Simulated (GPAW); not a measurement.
# Cost against accuracy in the optics of CaCu2S2, part 2 of 2

Settings are changed, step by step, from a base run on CaCu2S2.

GPAW 26.7.0; DFT, PBE, plane-wave PAW (GPAW data sets), scalar-relativistic, RPA, optical limit.

So far. Step 7 (Scissors of 1.2 eV): ε∞ goes from 8.03 to 6.49, at about the same cost with the bands' step included (this step alone took 44 s, against 44 s).

**8. Scissors of 1.6 eV (continued)**

The runs together, line E ∥ x. Table of Im ε, E ∥ x by photon energy; read off at these points:

```csv
photon energy (eV),base run,scissors of 1.6 eV
0.00,0,0
0.50,0.126,0.0239
1.00,0.858,0.0520
1.50,0.944,0.0916
2.00,2.18,0.168
2.50,4.53,0.572
3.00,6.59,0.777
3.50,8.02,1.94
3.59,8.61,2.17
4.00,6.66,3.60
4.50,6.47,6.69
5.00,5.51,7.48
5.22,4.73,8.66
5.50,4.72,7.17
6.00,5.67,6.52
6.50,6.63,5.95
6.93,6.74,4.62
7.00,6.74,4.65
7.50,5.07,5.55
8.00,5.37,6.52
8.50,4.79,6.78
9.00,4.48,5.35
9.50,2.99,5.47
10.00,2.18,4.98
10.50,1.97,4.66
11.00,1.65,3.33
11.50,1.69,2.31
12.00,1.64,2.02
12.50,1.49,1.77
13.00,1.28,1.71
13.50,1.07,1.66
```

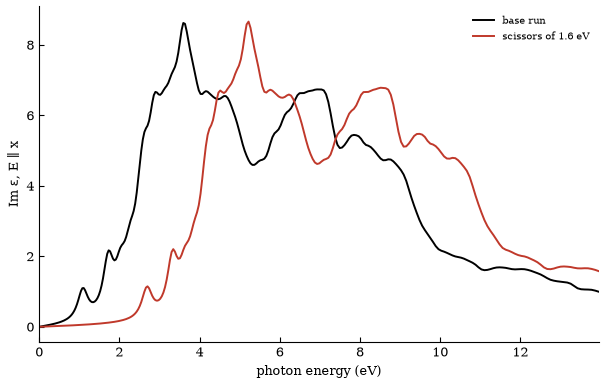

Im ε, E ∥ x against photon energy.

ε∞ goes from 8.03 to 6.14, at about the same cost with the bands' step included (this step alone took 44 s, against 44 s).

**9. Scissors of 2 eV**

File df.py:

```python
from gpaw.response.df import DielectricFunction

df = DielectricFunction('full.gpw', frequencies={'type': 'nonlinear', 'domega0': 0.03, 'omega2': 8},
                        ecut=50,
                        eta=0.15,
                        nbands=85,
                        eshift=2.0,
                        txt='df.txt')
for direction in ['x', 'z']:
    df.get_dielectric_function(xc='RPA', direction=direction, filename=f'df_{direction}.csv')
```

Run with:

```
OMP_NUM_THREADS=1 python df.py
```

Numbers of over 12 decimals in the logs are rounded to 6 here.

What it wrote:

```text
Using integrator: PointIntegrator
NonLinearFrequencyDescriptor(from 0.000 to 81.130 eV, 521 points)
Nonperiodic BCs:  [False False False]
Using integrator: PointIntegrator
NonLinearFrequencyDescriptor(from 0.000 to 81.130 eV, 521 points)
Nonperiodic BCs:  [False False False]

Calculating chi0 body with:
    Ground state adapter containing:
    Number of spins: 1
    Number of kpoints: 405
    Number of irreducible kpoints: 50
    Number of completely occupied states: 22
    Number of partially occupied states: 22

    Linear response parametrization:
    q_c: [0.0, 0.0, 0.0]
[...]
Calculating chi0 optical extensions with:
    Ground state adapter containing:
    Number of spins: 1
    Number of kpoints: 405
    Number of irreducible kpoints: 50
    Number of completely occupied states: 22
    Number of partially occupied states: 22

    Linear response parametrization:
    Number of frequency points: 521
    Planewave cutoff: 50.0
    Number of bands: 85
    Number of planewaves: 67
    Broadening (eta): 0.15
Integrating chi0 head and wings.

Symmetries of q_c:
    Direct symmetries (Uq -> q): 12
    Indirect symmetries (TUq -> q): 0
In total 12 allowed symmetries.

50 groups of equivalent kpoints. 87.654321% reduction.

Integral kind: spectral function wings
```

Wall time 44 s (1 thread of Arm Neoverse V2, shared host); peak memory 0.39 GiB.

This step gave:

- electronic dielectric constant ε∞, mean over x, y and z (by symmetry where fewer were run): 5.844
- main peak of Im epsilon, first axis: 5.613 eV

The Im ε, E ∥ x has structure finer than the step of the table below, so its rows give means over 1 eV, whole bins alone (the curve runs from 0 to 14.0 eV). Peaks (eV: height): base run 3.6: 8.62, 6.9: 6.74; scissors of 2 eV 5.6: 8.67, 8.9: 6.79.

The runs together, line E ∥ x. Im ε, E ∥ x against photon energy; means over each step:

```csv
photon energy (eV),base run,scissors of 2 eV
1,0.605,0.0408
2,2.40,0.117
3,6.51,0.662
4,7.20,2.44
5,5.54,6.55
6,5.67,7.25
7,6.36,5.58
8,5.20,5.71
9,4.23,6.41
10,2.30,5.24
11,1.74,4.29
12,1.62,2.34
13,1.28,1.77
```

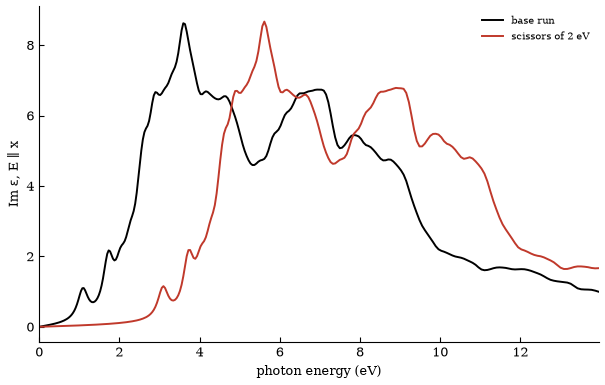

Im ε, E ∥ x against photon energy.

ε∞ goes from 8.03 to 5.84, at about the same cost with the bands' step included (this step alone took 44 s, against 44 s).

**10. Cost and result**

Times include the step that made the bands; memory is that of the last step alone.

Times are for 1 thread of Arm Neoverse V2, shared host. Results by setting:

```csv
no.,run,"electronic dielectric constant ε∞, mean over x, y and z (by symmetry where fewer were run)",time,memory (GiB)
1,"dielectric function, RPA",8.031,5.7 min,0.39
2,scissors of 0.4 eV,7.404,5.7 min,0.39
3,scissors of 0.8 eV,6.904,5.7 min,0.39
4,scissors of 1.2 eV,6.493,5.7 min,0.39
5,scissors of 1.6 eV,6.144,5.7 min,0.39
6,scissors of 2 eV,5.844,5.7 min,0.39
```

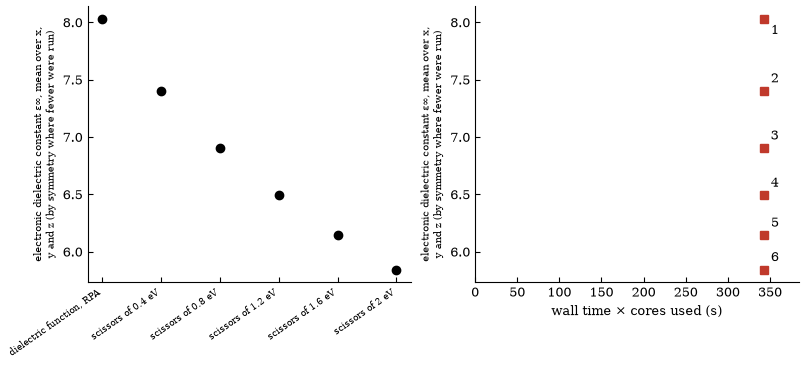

The series as plots; the last panel sets the first result against cost, with the runs numbered as in the table.

**11. What came out**

```yaml
electronic_dielectric_constant_eps_infinity_mean_over_x_y_and_z_by_symmetry_where_fewer_were_run_rpa: 8.03
```

ε∞ moves most in “scissors of 2 eV” (-27 %), “scissors of 1.6 eV” (-23 %) and “scissors of 1.2 eV” (-19 %). On the mesh the gap is 1.09 eV and the least direct gap 1.09 eV. Across the runs of step 10 the electronic dielectric constant ε∞, mean over x, y and z (by symmetry where fewer were run) runs from 5.84 (scissors of 2 eV) to 8.03 (dielectric function, RPA). Excitons and phonon-assisted transitions are missing; PBE gaps are as a rule too small, which pulls the onset down and ε∞ up. In this version of GPAW the matrix elements of the optical limit are incomplete, which can lower ε − 1 by up to a tenth where first-row anions or d states rule, and shift it by more in d metals. In the base run the sum runs over mesh points 0.20 Å⁻¹ apart with no interpolation, so peaks are partly noise of the mesh; over so small a direct gap single mesh points weigh heavily, so ε∞, n and their changes from run to run can be far off.

[Machine, clock and banner lines and Python warnings are left out of the logs.]

[Logs are printed without paths, hosts, clocks, repeated set-up lines and the standing remarks that a program may print on its own settings, such as how far it seeks lower states.]

[Hosts, paths, dates, database ids (printed as entryN), source tags and the programs' standing remarks are cut or masked in the printed files.]
